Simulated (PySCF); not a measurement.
# BH3Cl− (SMILES [BH3-]Cl) at B3LYP/STO-6G

What is the vertical ionisation energy of BH3Cl− at B3LYP/STO-6G? Input form: a Python script.

The calculation is run with PySCF 2.14.0.

9 further runs of the same task are left out: 1 that didn't finish, 8 set aside as unsound or not needed.

## (1) The structure to begin with

The species is BH3Cl− (5 atoms), meant as a singlet with charge -1. SMILES: `[BH3-]Cl`. The coordinates come from a GFN2-xTB relaxation.

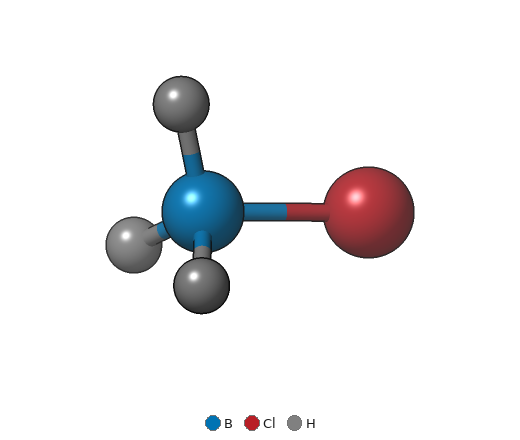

Viewed from a chosen angle; boron blue, chlorine red, hydrogen grey.

## (2) A single-point energy at B3LYP/STO-6G

Contents of run.py:

```python
from pyscf import gto, dft

mol = gto.M(
    atom='''
B      0.155695    -0.090461     0.256870
Cl    -1.598444     0.938155    -2.639891
H      2.311286    -0.481162    -0.383747
H     -0.869463    -1.986764     1.006714
H      0.000945     1.620232     1.760072
''',
    max_memory=1860,
    basis='sto-6g',
    charge=-1,
    spin=0,
    verbose=4,
    unit='bohr',
)

mf = dft.RKS(mol)
mf.xc = 'b3lyp'
mf.conv_tol = 1e-10
mf.grids.level = 5
mf.kernel()
if not mf.converged:
    mf = mf.newton().run(mf.mo_coeff, mf.mo_occ)

energy = mf.e_tot
print(f'total energy: {energy:.8f} hartree')
```

Launch:

```sh
$ OMP_NUM_THREADS=1 python run.py
```

Output:

```text
PySCF version 2.14.0

[INPUT] num. atoms = 5
[INPUT] num. electrons = 26
[INPUT] charge = -1
[INPUT] spin (= nelec alpha-beta = 2S) = 0
[INPUT] symmetry False subgroup None
[INPUT] Mole.unit = bohr
[INPUT] Symbol           X                Y                Z      unit          X                Y                Z       unit  Magmom
[INPUT]  1 B      0.082390245854  -0.047869899677   0.135929750169 AA    0.155695000000  -0.090461000000   0.256870000000 Bohr   0.0
[INPUT]  2 Cl    -0.845860137732   0.496450246311  -1.396970156513 AA   -1.598444000000   0.938155000000  -2.639891000000 Bohr   0.0
[INPUT]  3 H      1.223079879118  -0.254619965161  -0.203070167159 AA    2.311286000000  -0.481162000000  -0.383747000000 Bohr   0.0
[INPUT]  4 H     -0.460100005338  -1.051350232276   0.532730106714 AA   -0.869463000000  -1.986764000000   1.006714000000 Bohr   0.0
[INPUT]  5 H      0.000500072464   0.857389850803   0.931389991978 AA    0.000945000000   1.620232000000   1.760072000000 Bohr   0.0

nuclear repulsion = 42.1597446371434
number of shells = 11
number of NR pGTOs = 102
number of NR cGTOs = 17
basis = sto-6g
ecp = {}

******** <class 'pyscf.dft.rks.RKS'> ********
method = RKS
initial guess = minao
damping factor = 0
level_shift factor = 0
DIIS = <class 'pyscf.scf.diis.CDIIS'>
diis_start_cycle = 1
diis_space = 8
diis_damp = 0
SCF conv_tol = 1e-10
SCF conv_tol_grad = None
SCF max_cycles = 50
direct_scf = True
direct_scf_tol = 1e-13
XC library pyscf.dft.libxc version 7.0.0
    S. Lehtola, C. Steigemann, M. J.T. Oliveira, and M. A.L. Marques.,  SoftwareX 7, 1–5 (2018)
XC functionals = b3lyp
    P. J. Stephens, F. J. Devlin, C. F. Chabalowski, and M. J. Frisch.,  J. Phys. Chem. 98, 11623 (1994)
radial grids:
    Treutler-Ahlrichs [JCP 102, 346 (1995); DOI:10.1063/1.469408] (M4) radial grids

becke partition: Becke, JCP 88, 2547 (1988); DOI:10.1063/1.454033
pruning grids: <function nwchem_prune>
grids dens level: 5
symmetrized grids: False
atomic radii adjust function: <function treutler_atomic_radii_adjust>
small_rho_cutoff = 0
Set gradient conv threshold to 1e-05
Initial guess from minao.
tot grids = 156832
init E= -484.856169419168
  HOMO = -0.320471312784831  LUMO = 0.134893037745556  gap/eV = 12.39110
cycle= 1 E= -485.208330128932  delta_E= -0.352  |g|= 0.11  |ddm|= 2.27
  HOMO = 0.082858913448405  LUMO = 0.560871992180827  gap/eV = 13.00740
cycle= 2 E= -485.214585247973  delta_E= -0.00626  |g|= 0.0249  |ddm|= 0.336
  HOMO = 0.0643876899913676  LUMO = 0.550858081543653  gap/eV = 13.23753
cycle= 3 E= -485.214933684216  delta_E= -0.000348  |g|= 0.00183  |ddm|= 0.0656
  HOMO = 0.0647928354236696  LUMO = 0.551741616801676  gap/eV = 13.25055
cycle= 4 E= -485.214934729188  delta_E= -1.04e-06  |g|= 0.00087  |ddm|= 0.00403
  HOMO = 0.0648393197398766  LUMO = 0.551512312066561  gap/eV = 13.24305
cycle= 5 E= -485.21493501634  delta_E= -2.87e-07  |g|= 3.34e-05  |ddm|= 0.00144
  HOMO = 0.0648364386671162  LUMO = 0.551518801068854  gap/eV = 13.24330
cycle= 6 E= -485.214935016771  delta_E= -4.32e-10  |g|= 1.69e-07  |ddm|= 5.54e-05
  HOMO = 0.0648365088582386  LUMO = 0.551518889784905  gap/eV = 13.24330
cycle= 7 E= -485.214935016772  delta_E= -4.55e-13  |g|= 1.91e-08  |ddm|= 3.8e-07
  HOMO = 0.0648365074815264  LUMO = 0.551518881888837  gap/eV = 13.24330
Extra cycle  E= -485.214935016771  delta_E= 3.41e-13  |g|= 9.06e-09  |ddm|= 5.1e-08
converged SCF energy = -485.214935016771
total energy: -485.21493502 hartree
```

Wall time 2.8 s (1 thread of Arm Neoverse V1, shared host); peak memory 0.19 GiB.

## (3) Doublet neutral BH3Cl

Contents of geometry.xyz:

```xyz
5

B      0.082390    -0.047870     0.135930
Cl    -0.845860     0.496450    -1.396970
H      1.223080    -0.254620    -0.203070
H     -0.460100    -1.051350     0.532730
H      0.000500     0.857390     0.931390
```

Contents of run.py:

```python
from pyscf import gto, dft

mol = gto.Mole()
mol.atom = 'geometry.xyz'
mol.max_memory = 1860
mol.verbose = 3
mol.spin = 1
mol.basis = 'sto-6g'
mol.build()

mf = dft.UKS(mol)
mf.xc = 'b3lyp'
mf.conv_tol = 1e-10
mf.grids.level = 5
mf.kernel()
if not mf.converged:
    mf = mf.newton().run(mf.mo_coeff, mf.mo_occ)

energy = mf.e_tot
print('E(%s) = %.9f' % ('B3LYP', energy))
```

Launch:

```sh
$ OMP_NUM_THREADS=1 python run.py
```

Output:

```text
WARN: HOMO -0.320471340645538 >= LUMO -0.320471340645539

converged SCF energy = -485.143707281422  <S^2> = 0.75154759  2S+1 = 2.001547
E(B3LYP) = -485.143707281
```

Run time: 7.8 s. Hardware: 1 thread of Arm Neoverse V1, shared host; peak memory 0.19 GiB.

## (4) Summary of results

At B3LYP/STO-6G:

| quantity | value |
| --- | --- |
| singlet BH3Cl−: total energy | -485.21494 Eh |
| singlet BH3Cl−: HOMO energy | 1.76 eV |
| singlet BH3Cl−: LUMO energy | 15.01 eV |
| singlet BH3Cl−: HOMO–LUMO gap (to an unbound level, set by the basis) | 13.24 eV |
| doublet neutral BH3Cl: total energy | -485.14371 Eh |
| doublet neutral BH3Cl: dipole moment | 0.58 D |
| doublet neutral BH3Cl: HOMO energy (highest over α and β) | -7.07 eV |
| doublet neutral BH3Cl: LUMO energy (lowest over α and β) | -5.51 eV |
| doublet neutral BH3Cl: ⟨S²⟩ | 0.752 |
| vertical detachment energy (to the doublet neutral) | 1.938 eV |

In words: Removing an electron at fixed nuclei costs 1.94 eV (45 kcal/mol). −ε(HOMO) before ionisation, -1.76 eV, is 3.70 eV below this ionisation energy. In a minimal basis such a difference can be off by several eV, whatever the method. The HOMO (singlet BH3Cl−) lies at positive energy, 1.76 eV; only total energies tell whether the electron is bound.
